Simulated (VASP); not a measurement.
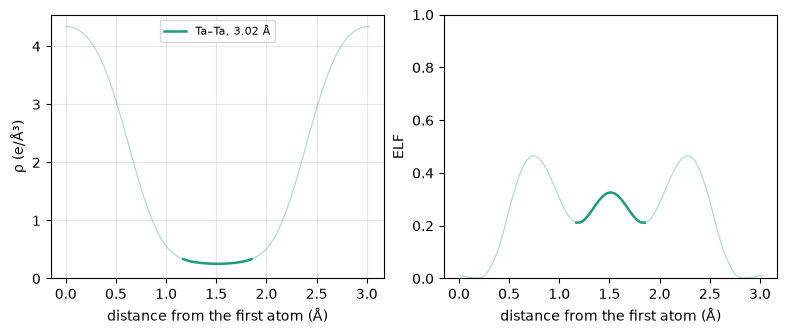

The picture shows: Ta. Valence pseudo-density and ELF along straight lines between neighbouring atoms. Thin, pale parts lie inside the atomic spheres.

Space group Fm-3m; computed pressure about −6 GPa in this cell.

The calculation used Kohn-Sham DFT of a periodic cell, PBE, VASP PAW PBE potentials, recommended in VASP.

In a PAW calculation such maps are meaningful between the atoms, not at the nuclei.

> What can be read from the curves?

Ta–Ta (3.02 Å): ρ at the midpoint is about 0.25 e/Å³; the ELF is about 0.35 at the midpoint.

Cost: the PBE single point behind this took 8.5 s of wall time on one MPI rank of Intel Xeon 6975P-C (Granite Rapids). The command was `mpirun -np 1 vasp_std > vasp.out`. The host was shared, so the time is rough.
